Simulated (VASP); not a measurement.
# Atoms in IrO₂

IrO₂, tetragonal, space group P4₂/mnm (No. 136); a = 4.543 Å and c = 3.187 Å. The picture shows the structure after relaxing cell and atoms with PBE in VASP.

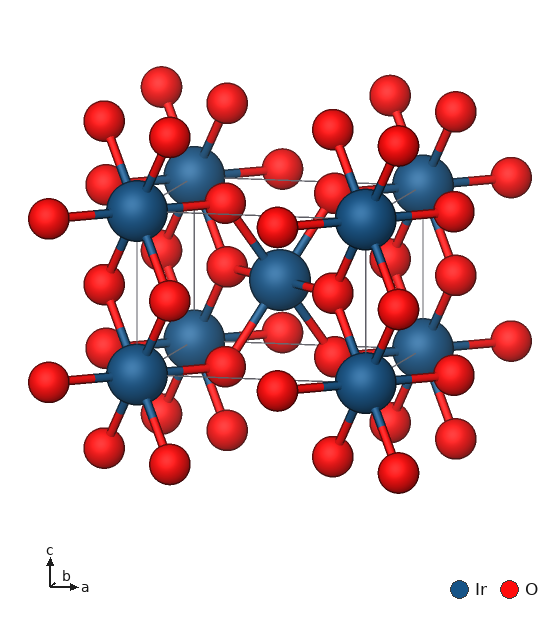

Thin lines mark the conventional cell. Atoms beyond the cell are drawn where they complete the neighbours of those inside.

## Exercises

1. By how many O atoms is Ir surrounded, and in which shape?
2. And seen from O: to which atoms is it bound?
3. Which formula do these two numbers give?

## Answers

1. Six O, at the corners of a distorted octahedron, 1.98–2.01 Å away.
2. To three Ir.
3. Each Ir has 6 bonds to O and each O has 3 to Ir, so there are 6/3 = 2 O for each Ir: IrO₂.

Cost of the run (VASP, cell relaxation, PBE, IrO2, 6 atoms, k-mesh 5×5×7, cutoff 560 eV): 32 s of wall time on 2 MPI ranks of Intel Xeon 6975P-C (Granite Rapids), shared host.
